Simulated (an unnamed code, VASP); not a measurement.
## Ga3Ni2 in two plane-wave programs

One calculation is typed for both programs; each brings its own data sets and cutoff. How far apart do they land?

Calculated with the unnamed code; plane waves, with VASP 6.6.1 beside it; single point at PBEsol.

The database entry behind the starting cell is an old determination (1947), so it need not match the best structure at ambient conditions.

### Step 1. The starting structure

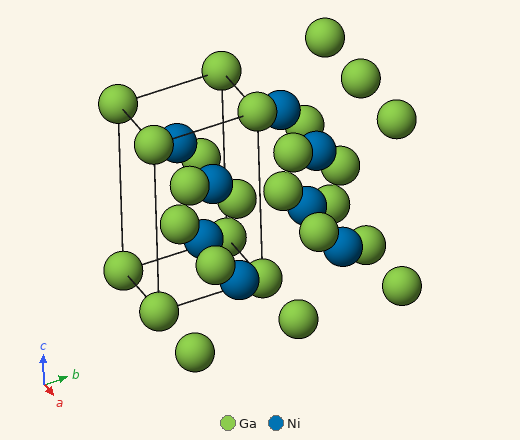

The starting structure, seen slightly off an axis (gallium green, nickel blue). 2×2×1 cells are drawn. Some periodic images of atoms are drawn too.

### Step 2. The unnamed code: single point, PBEsol

The unnamed code runs on its default PAW (the set named soft_2) files.

With cell and atoms fixed, the geometry can't cause a difference; cores, projectors, grids and the points listed under the comparison can.

input.yaml reads:

```yaml
crystal:
  lattice:
    - [4.05, 0.0, 0.0]
    - [-2.025, 3.5074028853, 0.0]
    - [0.0, 0.0, 4.89]
  atoms:
    - { symbol: Ga, position: [0.6666666667, 0.3333333333, 0.375] }
    - { symbol: Ga, position: [0.3333333333, 0.6666666667, 0.625] }
    - { symbol: Ga, position: [0.0, 0.0, 0.0] }
    - { symbol: Ni, position: [0.6666666667, 0.3333333333, 0.862], spin: 1.0 }
    - { symbol: Ni, position: [0.3333333333, 0.6666666667, 0.138], spin: 1.0 }
hamiltonian:
  xc: pbesol
  pseudopotentials: { kind: paw }
magnetization:
  spin_polarized: true
kpoints:
  mp_grid: { grid: [6, 6, 4] }
scf:
  occupations: { method: gaussian, width: 0.05 }
  n_extra_bands: 8
output:
  forces: true
  stress: true
  eigenvalues: true
```

Run with:

```sh
$ dft run input.yaml --threads 2 --pin off --max-ram 4608MiB --backend cpu --events-out ev --progress --plain --runs-dir out
```

Numbers of over 12 decimals in the logs are rounded to 6 here.

Log:

```text
Warning: the band count 46 (scf.n_extra_bands) hosts the net moment |M| = 2.0000 μB (N_el = 75) but caps the reachable moment at 2·n_bands − N_el = 17.0000 μB, below the 47 bands that the automatic rule leaves for it — a moment growing past the seed, or the majority channel's smearing tail, pins there with fewer empty majority states than that count leaves; raise or omit scf.n_extra_bands unless the cap is intended
scf.n_extra_bands = 8 over 38 filled bands (N_el = 75.0): the run solves 46 bands
Engine: dft, x86_64-unknown-linux-gnu
Pseudopotentials: kind: paw
Pseudopotential: Ga, paw, valence charge 13, recommended cutoff 420 eV (normal), Ga.paw
Pseudopotential: Ni, paw, valence charge 18, recommended cutoff 420 eV (normal), Ni.paw
Functional definition: PBEsol
  exchange = pbesol_x
  correlation = pbesol_c
Crystal: 5 atoms, lattice volume = 69.462 Å³
Basis set: ecut = 420 eV, 1373 PW (Γ), exchange–correlation on 60×60×72 points (8 copies of the dense FFT grid, shifted against one another)
Bands: 46, of which v1, the nominal top of the filled ones, is band 38 counted from 1 (37 counted from 0)
Symmetry: 12 space group operations
Space group: P-3m1 (ITA 164), of the structure as read, at distance tolerance 4.1e-5 Å
Magnetic group: BNS 164.85 (UNI 1315), of the structure as read, at distance tolerance 4.1e-5 Å
k-points: 24 of 144
Non-local potential: Ga, projectors of the file, l = 0: 2, l = 1: 2, l = 2: 3, l = 3: 1
Non-local potential: Ni, projectors of the file, l = 0: 3, l = 1: 2, l = 2: 3, l = 3: 1
PAW form: soft (Blöchl's): semilocal exchange-correlation on the pseudo side does not see the compensation charge
PAW frozen core: Ga, regenerated for the run's functional, and the local potential with it (the file was generated under x = pbe(κ = 0.804, μ = 0.219515), c = pbe(β = 0.066725))
PAW frozen core: Ni, regenerated for the run's functional, and the local potential with it (the file was generated under x = pbe(κ = 0.804, μ = 0.219515), c = pbe(β = 0.066725))
PAW one-centre angular grid: Ga, 590 points (default); XC on 64 Gauss nodes
PAW one-centre angular grid: Ni, 590 points (default); XC on 64 Gauss nodes
Initial density: superposition of atomic densities (chi_scale 0.1, normalization cell)
Starting moments: Σ|m| = 2 μB on 2 of 5 sites
Initial wavefunctions: pseudopotential atomic-orbital guess
Functional: x = pbesol(κ = 0.804, μ = 0.123457), c = pbesol(β = 0.046)
iter 1 solved again at ethr=2.42e-3 eV; its pass at ethr=3.10e-3 eV (dr2=1.82e0 eV) is discarded
SCF iter   1: F=—  HF=-22838.868363 eV  |F-HF|=—  |Δ(HF+E_count)|=         —  Δρ=7.75e-2 (↑7.75e-2 ↓7.09e-2)  dr2=1.83e0  dr2_m=3.21e0  M=0.133 μB ∫|m|=0.262 μB  β_m=0.30  ethr=2.42e-3  ⟨swp⟩=1.0  Hψ=10122  notcnv=0
Mixer restart at iter 1: flushing history
preconditioner: auto → Kerker (q_TF=auto, 2.763 Å⁻¹)  [metal: Δε(μ)=0.055 eV  Ē_g=13.212 eV  σ=0.050 eV  W_gap=0.47  n_scr=22 (ndim 8)  ℏωp=34.2 eV  f_vac=0.001  D(μ)=1.46/eV (n_scr^D=8)]
spin=Collinear: Kerker preconditioning applied to the charge; magnetization (m = ρ↑ − ρ↓) channel mixes plain (no charge-response kernel on spin).
SCF iter   2: F=—  HF=-22839.549575 eV  |F-HF|=—  |Δ(HF+E_count)|=   6.81e-1  Δρ=7.02e-2 (↑4.15e-2 ↓7.02e-2)  dr2=2.26e0  dr2_m=1.80e0  M=0.068 μB ∫|m|=0.185 μB  β_m=0.65  ethr=2.42e-3  ⟨swp⟩=2.0  Hψ=2624  notcnv=0
preconditioner: auto → Resta (q_TF=auto, 2.763 Å⁻¹)  ε∞=7.5  [insulator: Δε(μ)=0.064 eV  Ē_g=13.459 eV  σ=0.050 eV  W_gap=0.57  n_scr=22 (ndim 8)  ℏωp=34.2 eV  f_vac=0.002  D(μ)=1.09/eV (n_scr^D=2)  ε∞_Penn≈7.5]
spin=Collinear: Resta preconditioning applied to the charge; magnetization (m = ρ↑ − ρ↓) channel mixes plain (no charge-response kernel on spin).
SCF iter   3: F=—  HF=-22841.941844 eV  |F-HF|=—  |Δ(HF+E_count)|=    2.39e0  Δρ=3.32e-2 (↑3.32e-2 ↓1.30e-2)  dr2=5.22e-1  dr2_m=2.22e-1  M=0.025 μB ∫|m|=0.081 μB  β_m=0.74  ethr=2.42e-3  ⟨swp⟩=3.8  Hψ=4435  notcnv=0  defer=4
SCF iter   4: F=—  HF=-22841.923753 eV  |F-HF|=—  |Δ(HF+E_count)|=   1.81e-2  Δρ=1.80e-2 (↑1.80e-2 ↓1.70e-2)  dr2=8.07e-1  dr2_m=3.72e-4  M=0.000 μB ∫|m|=0.010 μB  β_m=0.63  ethr=6.96e-4  ⟨swp⟩=3.0  Hψ=4821  notcnv=0  defer=127
SCF iter   5: F=—  HF=-22841.759618 eV  |F-HF|=—  |Δ(HF+E_count)|=   1.64e-1  Δρ=3.26e-3 (↑3.26e-3 ↓2.64e-3)  dr2=3.63e-2  dr2_m=1.26e-4  M=-0.000 μB ∫|m|=0.004 μB  β_m=0.60  ethr=6.96e-4  ⟨swp⟩=2.7  Hψ=3977  notcnv=0  defer=127
SCF iter   6: F=—  HF=-22841.754725 eV  |F-HF|=—  |Δ(HF+E_count)|=   4.89e-3  Δρ=3.74e-3 (↑3.74e-3 ↓3.44e-3)  dr2=2.13e-2  dr2_m=1.50e-5  M=0.000 μB ∫|m|=0.003 μB  β_m=0.80  ethr=4.84e-5  ⟨swp⟩=2.0  Hψ=4291  notcnv=0  defer=128
SCF iter   7: F=—  HF=-22841.759538 eV  |F-HF|=—  |Δ(HF+E_count)|=   4.81e-3  Δρ=1.84e-3 (↑1.44e-3 ↓1.84e-3)  dr2=4.44e-3  dr2_m=5.87e-5  M=0.000 μB ∫|m|=0.002 μB  β_m=0.89  ethr=2.84e-5  ⟨swp⟩=2.0  Hψ=2837  notcnv=0  defer=128
SCF iter   8: F=—  HF=-22841.760729 eV  |F-HF|=—  |Δ(HF+E_count)|=   1.19e-3  Δρ=2.38e-4 (↑1.69e-4 ↓2.38e-4)  dr2=1.18e-4  dr2_m=3.65e-6  M=0.000 μB ∫|m|=0.001 μB  β_m=0.94  ethr=5.92e-6  ⟨swp⟩=2.0  Hψ=2944  notcnv=0  defer=127
SCF iter   9: F=—  HF=-22841.760783 eV  |F-HF|=—  |Δ(HF+E_count)|=   5.39e-5  Δρ=1.29e-4 (↑1.24e-4 ↓1.29e-4)  dr2=4.34e-5  dr2_m=1.94e-8  M=0.000 μB ∫|m|=0.000 μB  β_m=0.73  ethr=1.58e-7  ⟨swp⟩=2.0  Hψ=3676  notcnv=0  defer=128
SCF iter  10: F=—  HF=-22841.760760 eV  |F-HF|=—  |Δ(HF+E_count)|=   2.21e-5  Δρ=5.61e-5 (↑5.07e-5 ↓5.61e-5)  dr2=7.25e-6  dr2_m=1.99e-8  M=0.000 μB ∫|m|=0.000 μB  β_m=0.87  ethr=5.79e-8  ⟨swp⟩=2.0  Hψ=3078  notcnv=0  defer=128
SCF iter  11: F=—  HF=-22841.760761 eV  |F-HF|=—  |Δ(HF+E_count)|=   7.72e-7  Δρ=7.90e-6 (↑6.72e-6 ↓7.90e-6)  dr2=1.34e-7  dr2_m=1.01e-9  M=-0.000 μB ∫|m|=0.000 μB  β_m=0.87  ethr=9.67e-9  ⟨swp⟩=2.0  Hψ=2857  notcnv=0  defer=128
SCF iter  12: F=—  HF=-22841.760761 eV  |F-HF|=—  |Δ(HF+E_count)|=   1.28e-8  Δρ=5.79e-6 (↑4.30e-6 ↓5.79e-6)  dr2=5.32e-8  dr2_m=4.96e-10  M=-0.000 μB ∫|m|=0.000 μB  β_m=0.94  ethr=1.78e-10  ⟨swp⟩=2.1  Hψ=3590  notcnv=0  defer=128
SCF iter  13: F=-22841.760761 eV  HF=-22841.760761 eV  |F-HF|=1.80e-9  |Δ(HF+E_count)|=   1.77e-9  Δρ=1.05e-6 (↑8.34e-7 ↓1.05e-6)  dr2=1.60e-9  dr2_m=1.19e-11  M=-0.000 μB ∫|m|=0.000 μB  ethr=7.09e-11  ⟨swp⟩=7.6  Hψ=8690  notcnv=0
SCF 1 converged in 13 iterations: F = -22841.760761 eV  dr2 = 1.60e-9
  greatest PAW one-centre occupation: 1.001 electrons in one spin orbital (limit 2), on the Ni atom at site 4 (counted from 0), in its partial waves of l = 1
WARN: the starting moments were not kept: the SCF closed with an absolute magnetisation of 7.2e-6 μB, where they sum to 2 μB in size (2 sites). That is at most 0.1 of that sum. Measured as dr2_m measures the in/out step, that magnetisation stands 2.8e-11 eV from none, at or under the dr2_threshold of 1.0e-7 eV: it is no larger than a step whose dr2_m would equal this threshold. The system may hold no moment; this SCF [...]
SCF converged after 13 iterations
Magnetization: -0.0000 μB (37.5000 up, 37.5000 down)
Absolute magnetization: 0.0000 μB (∫|ρ↑−ρ↓|, with the PAW one-centre terms)
Spin contamination: 0.0000 ħ² per cell (⟨S²⟩ above its minimum at these occupations)
Per-site moments (μB) at R_I (Å): [(-1.1853941012083267e-7, 0.982340), (-1.1853941005427567e-7, 0.982339875), (9.390988086655376e-8, 1.003900), (-1.92422648178782e-6, 0.982340), (-1.924226481655105e-6, 0.982339875)]
Free energy (F): -22841.760761 eV
Harris-Foulkes:  -22841.760761 eV  (|F-HF|=1.80e-9)
Internal energy: -22841.758754 eV  (E = F + TS)
E sigma→0 (E₀):  -22841.759758 eV
Entropy (-TS):   -0.002007 eV (-0.401 meV/atom)
Fermi energy:    13.843140 eV
--- Per-component energies (eV) ---
  E_band       = -684.782943
  E_kinetic    = 920.529962
  E_local      = -13440.843654  (includes V_loc(G=0)·N_el)
  E_nonlocal   = 2554.064205
  E_hartree    = 5983.942604
  E_xc         = -377.258170
  E_vxc        = -396.658414  (∫ρ·V_xc dr)
  E_paw        = -9043.063391  (= ΣΔE_a)
  E_vpaw       = -2289.765731  (= ΣTr[D̂ρ^β])
  E_aug_tail   = 0.000607  (compensation charges beyond the density's cutoff)
  E_ewald      = -9442.114427
  E_core_change = 2.983511  (= ΣΔE_core)
  E_smearing   = -0.002007  (= −TS)
  E_closure    = -0.000000  (closes the sum)
  Σ components = -22841.760761   (vs F -22841.760761, Δ=0.00e0)
--- Forces (eV/Å), atoms counted from 1 ---
  atom   1  Ga    -0.00000000     0.00000000    -0.85139581
  atom   2  Ga     0.00000000    -0.00000000     0.85139581
  atom   3  Ga     0.00000000     0.00000000     0.00000000
  atom   4  Ni     0.00000000    -0.00000000     0.20942266
  atom   5  Ni     0.00000000     0.00000000    -0.20942266
  max |Σ_I F_I| component: 9.25e-18 eV/Å
--- Stress (GPa, compression-positive) ---
       -2.760853       0.000000       0.000000
       -0.000000      -2.760853      -0.000000
        0.000000       0.000000      -5.408798
  P = ⅓ Tr σ = -3.6435 GPa (-36.435 kbar)
--- Band table (eV; the first three rows and the last of 48) ---
  k-point 0 ↑: bands = [... 34 lower, 12.2242, 12.7742, 15.0336, 15.0336, 16.6912, 16.8343, 17.0119, 17.0119, ... 4 higher]
  k-point 1 ↑: bands = [... 34 lower, 12.2386, 14.2928, 15.4703, 15.4703, 16.0993, 17.2517, 17.2517, 17.4953, ... 4 higher]
  k-point 2 ↑: bands = [... 34 lower, 12.1812, 15.1784, 16.1959, 16.1959, 17.2272, 17.5607, 17.7558, 17.7558, ... 4 higher]
  k-point 23 ↓: bands = [... 34 lower, 12.0608, 12.2648, 12.4869, 12.4869, 13.5804, 19.6076, 20.5873, 20.5873, ... 4 higher]
```

It took 5.5 s on 2 threads of Intel Xeon 6975P-C (Granite Rapids), shared host; peak memory 0.48 GiB.

The run ends at a pressure of -3.64 GPa, with forces up to 0.85 eV/Å.

(Continued in part 2 of 2.)

[Lines on the potential files, build, host, timing and source positions are cut from VASP's logs without a mark.]

[Logs are printed without paths, hosts, clocks, repeated set-up lines and the standing remarks that a program may print on its own settings, such as how far it seeks lower states.]

[Hosts, paths, dates, database ids (printed as entryN), source tags and the programs' standing remarks are cut or masked in the printed files.]
